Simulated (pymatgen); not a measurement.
# Replacing Mn by Fe in Na₂Mn₂S₃: what the powder lines tell

Na₂Mn₂S₃ in the monoclinic space group C2/c, with a = 14.851 Å, b = 13.325 Å, c = 6.919 Å and β = 117.0° (computed by DFT). Kinematic patterns for neutrons of 1.909 Å, with 40 % of the Mn atoms replaced at random by Fe. Each pattern is scaled to its strongest line.

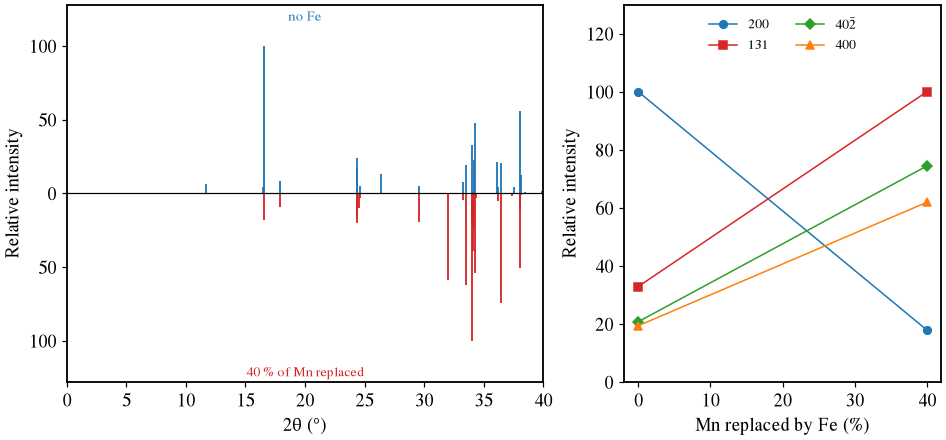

(200) at 16.59° changes most, from 100 % of the strongest line to 18 %. For neutrons Mn has a scattering length of −3.7 fm and Fe one of 9.4 fm, so the site's average goes to 1.5 fm. The cell was kept fixed, so the lines stay where they are; in a real solid solution the lattice constants would change too and shift them. Whether Na₂Mn₂S₃ takes this structure at room conditions isn't tested here.

What the underlying runs cost (pymatgen, neutron powder pattern, Na2Mn2S3): 2 runs, 1.2 s each, on 1 thread of Arm Neoverse V2, shared host.
